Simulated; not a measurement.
# BeH2: a closer look at a trial structure, part 3 of 3

Aim: for this structure of BeH2, compute bands, density of states and charges, tighten the relaxation and compute its phonons.

DFT PBE, scalar-relativistic, plane waves, PAW. The steps go on from the part before.

**6. Changed: ecutwfc 500 eV, dr2_threshold 1.0e-05**

The input, input.yaml:

```yaml
crystal:
  lattice:
    - [4.0455803899, 0.0, 0.0]
    - [0.0, 6.9786257095, 0.0]
    - [0.0, 0.0, 7.3921761788]
  atoms:
    - { symbol: Be, position: [0.1395479306, 0.5604886396, 0.1665920546] }
    - { symbol: Be, position: [0.1395479306, 0.9395113604, 0.6665920546] }
    - { symbol: Be, position: [0.6395479306, 0.0604886396, 0.8334079454] }
    - { symbol: Be, position: [0.3604520694, 0.9395113604, 0.1665920546] }
    - { symbol: Be, position: [0.8604520694, 0.0604886396, 0.3334079454] }
    - { symbol: Be, position: [0.8604520694, 0.4395113604, 0.8334079454] }
    - { symbol: Be, position: [0.6395479306, 0.4395113604, 0.3334079454] }
    - { symbol: Be, position: [0.3604520694, 0.5604886396, 0.6665920546] }
    - { symbol: H, position: [0.25, 0.75, 0.132004157] }
    - { symbol: H, position: [0.0, 0.5, 0.0] }
    - { symbol: H, position: [0.9048662899, 0.5721133948, 0.3097588925] }
    - { symbol: H, position: [0.4048662899, 0.4278866052, 0.1902411075] }
    - { symbol: H, position: [0.9048662899, 0.9278866052, 0.8097588925] }
    - { symbol: H, position: [0.4048662899, 0.0721133948, 0.6902411075] }
    - { symbol: H, position: [0.0, 0.0, 0.5] }
    - { symbol: H, position: [0.25, 0.75, 0.632004157] }
    - { symbol: H, position: [0.5, 0.0, 0.0] }
    - { symbol: H, position: [0.75, 0.25, 0.867995843] }
    - { symbol: H, position: [0.0951337101, 0.0721133948, 0.1902411075] }
    - { symbol: H, position: [0.5951337101, 0.9278866052, 0.3097588925] }
    - { symbol: H, position: [0.75, 0.25, 0.367995843] }
    - { symbol: H, position: [0.5951337101, 0.5721133948, 0.8097588925] }
    - { symbol: H, position: [0.0951337101, 0.4278866052, 0.6902411075] }
    - { symbol: H, position: [0.5, 0.5, 0.5] }
basis:
  ecutwfc: "500 eV"
kpoints:
  mp_grid: { grid: [6, 4, 4] }
hamiltonian:
  xc: pbe
scf:
  occupations: { method: fixed }
  convergence: { dr2_threshold: 1.0e-05 }
output:
  forces: true
  eigenvalues: true
  stress: true
```

Command:

```sh
$ dft run input.yaml --threads 1 --pin off --max-ram 2560MiB --backend cpu --events-out ev --progress --plain --runs-dir out
```

The program printed (excerpt; [...] marks lines left out):

```text
Warning: scf.convergence.dr2_threshold = 1e-5 eV is looser than this run's default, which is 1e-7 eV or tighter. The error in the forces grows as the threshold's square root, so leave the key out unless less accurate forces are enough
Warning: output.stress: scf.convergence.dr2_threshold = 1e-5 eV is looser than the 2.4e-9 eV advised for a printed stress (1e-10 eV for each atom of the cell: 24). What an SCF threshold leaves in a stress goes as its square root, and in the free energy as the threshold itself, and one [...]
Warning: RAYON_NUM_THREADS=1 ignored (pool sized by the plan → 1); use --threads N
[...]
Pseudopotentials: kind: paw
[...]
--- Forces (eV/Å), atoms counted from 1 ---
  atom   1  Be     0.00006148    -0.00017595    -0.00044619
  atom   2  Be     0.00006148     0.00017595    -0.00044619
  atom   3  Be     0.00006148    -0.00017595     0.00044619
  atom   4  Be    -0.00006148     0.00017595    -0.00044619
  atom   5  Be    -0.00006148    -0.00017595     0.00044619
  atom   6  Be    -0.00006148     0.00017595     0.00044619
  atom   7  Be     0.00006148     0.00017595     0.00044619
  atom   8  Be    -0.00006148    -0.00017595    -0.00044619
[...]
--- Stress (GPa, compression-positive) ---
       -0.005760       0.000000       0.000000
        0.000000      -0.004098       0.000000
        0.000000       0.000000      -0.004225
  P = ⅓ Tr σ = -0.0047 GPa (-0.047 kbar)
--- Band table (eV; the first three rows and the last of 36) ---
[... band rows left out ...]
[...]
```

Run time: 19 s. Hardware: 1 thread of Arm Neoverse V1, shared host; peak memory 0.59 GiB.

| run | ending | energy change | pressure (GPa) | gap (eV) | force (eV/Å) | cycles | time |
| --- | --- | --- | --- | --- | --- | --- | --- |
| step 5 | converged | 0 | 0.0 | 5.63 | 0.00 | 20 | 79 s |
| variant | converged | -1.2 meV/atom | 0.0 | 5.63 | 0.00 | 6 | 19 s |

Changing the cutoff and convergence setting moves the energy by -1.2 meV/atom. More plane waves (500 against 420 eV) lower the energy, so the reference carries about that much basis error.

**7. Phonons on a q mesh**

The input, input.yaml:

```yaml
crystal:
  lattice:
    - [4.0455803899, 0.0, 0.0]
    - [0.0, 6.9786257095, 0.0]
    - [0.0, 0.0, 7.3921761788]
  atoms:
    - { symbol: Be, position: [0.1395479306, 0.5604886396, 0.1665920546] }
    - { symbol: Be, position: [0.1395479306, 0.9395113604, 0.6665920546] }
    - { symbol: Be, position: [0.6395479306, 0.0604886396, 0.8334079454] }
    - { symbol: Be, position: [0.3604520694, 0.9395113604, 0.1665920546] }
    - { symbol: Be, position: [0.8604520694, 0.0604886396, 0.3334079454] }
    - { symbol: Be, position: [0.8604520694, 0.4395113604, 0.8334079454] }
    - { symbol: Be, position: [0.6395479306, 0.4395113604, 0.3334079454] }
    - { symbol: Be, position: [0.3604520694, 0.5604886396, 0.6665920546] }
    - { symbol: H, position: [0.25, 0.75, 0.132004157] }
    - { symbol: H, position: [0.0, 0.5, 0.0] }
    - { symbol: H, position: [0.9048662899, 0.5721133948, 0.3097588925] }
    - { symbol: H, position: [0.4048662899, 0.4278866052, 0.1902411075] }
    - { symbol: H, position: [0.9048662899, 0.9278866052, 0.8097588925] }
    - { symbol: H, position: [0.4048662899, 0.0721133948, 0.6902411075] }
    - { symbol: H, position: [0.0, 0.0, 0.5] }
    - { symbol: H, position: [0.25, 0.75, 0.632004157] }
    - { symbol: H, position: [0.5, 0.0, 0.0] }
    - { symbol: H, position: [0.75, 0.25, 0.867995843] }
    - { symbol: H, position: [0.0951337101, 0.0721133948, 0.1902411075] }
    - { symbol: H, position: [0.5951337101, 0.9278866052, 0.3097588925] }
    - { symbol: H, position: [0.75, 0.25, 0.367995843] }
    - { symbol: H, position: [0.5951337101, 0.5721133948, 0.8097588925] }
    - { symbol: H, position: [0.0951337101, 0.4278866052, 0.6902411075] }
    - { symbol: H, position: [0.5, 0.5, 0.5] }
basis:
  ecutwfc: 420
kpoints:
  mp_grid: { grid: [6, 4, 4] }
hamiltonian:
  xc: pbe
scf:
  occupations: { method: fixed }
output:
  eigenvalues: true
phonons:
  method: dfpt
  dielectric: true
  rigid_motions: translations
  qmesh: [2, 1, 1]
  temperatures: { t_max: 1000, t_step: 100 }
  qpath:
    path:
      - [[0.0, 0.0, 0.0], [0.5, 0.0, 0.0], [0.5, 0.5, 0.0], [0.0, 0.5, 0.0], [0.0, 0.0, 0.0], [0.0, 0.0, 0.5], [0.5, 0.0, 0.5], [0.5, 0.5, 0.5], [0.0, 0.5, 0.5], [0.0, 0.0, 0.5]]
      - [[0.5, 0.0, 0.0], [0.5, 0.0, 0.5]]
      - [[0.0, 0.5, 0.0], [0.0, 0.5, 0.5]]
      - [[0.5, 0.5, 0.0], [0.5, 0.5, 0.5]]
    npoints: 8
```

Command:

```sh
$ dft run input.yaml --threads 1 --pin off --max-ram 2560MiB --backend cpu --events-out ev --progress --plain --runs-dir out
```

The program printed (excerpt; [...] marks lines left out):

```text
Warning: phonons: the dynamical matrix that this run interpolates holds no multipole term above the dipole-dipole one, and a site of this crystal is no centre of inversion, so its interpolated transverse optical and acoustic branches and sound speeds can stay off near Gamma, and the [...]
Warning: RAYON_NUM_THREADS=1 ignored (pool sized by the plan → 1); use --threads N
[...]
[... 4 set-up lines as earlier in the session ...]
[...]
--- Phonons (arbitrary-q DFPT): 2 irreducible q on the 2×1×1 mesh ---
[...]
  sum rule: each row above includes the acoustic sum rule's correction from the zone centre's row sums; it moved no ω² by more than (4.68 cm⁻¹)²
  mesh force constants: q→R imaginary residual 0.00e0; ASR residual 1.956e-4 → 0.000e0 eV/Å²; symmetrization residual 3.553e-15 eV/Å²
  interpolated dispersion: 101 rows × 72 modes
  density of states and harmonic sums: on the 16×9×9 q-mesh, interpolated from the force constants of a 2×1×1 supercell (with the dipole–dipole term)
  largest difference from the sums on the solved wave vectors: F 3.26e-1 eV, S 5.20e-4 and C_V 1.86e-4 eV/K
[...]
```

Wall time 15 min (1 thread of Arm Neoverse V1, shared host); peak memory 1.6 GiB.

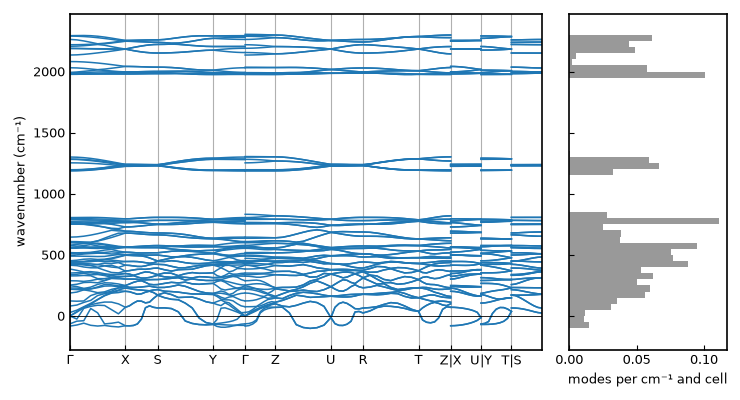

Phonon dispersion and density of states; imaginary frequencies are drawn below zero; the LO field is included.

With imaginary modes the harmonic sums leave part of the spectrum out, so they are not quoted.

**8. Outcome**

What follows sums up all 3 parts.

| quantity | value |
| --- | --- |
| gap | 5.62 eV, indirect on the path |
| highest frequency on the q mesh (Γ without the LO field) | 2294 cm⁻¹ |
| lowest mode on the q mesh | 83i cm⁻¹ at q = (0.000, 0.000, 0.000) |

**Reading.** The gap is 5.62 eV, with the valence top at Γ and the conduction bottom between U and R on the path. Of the projected weight, the top eV of the valence band is H 1s (99 %). The structure is dynamically unstable: at q = (0.00, 0.00, 0.00) a mode is imaginary, 83i cm⁻¹, so the cell with that distortion lies lower. The q mesh is coarse, so values between its points are rough.
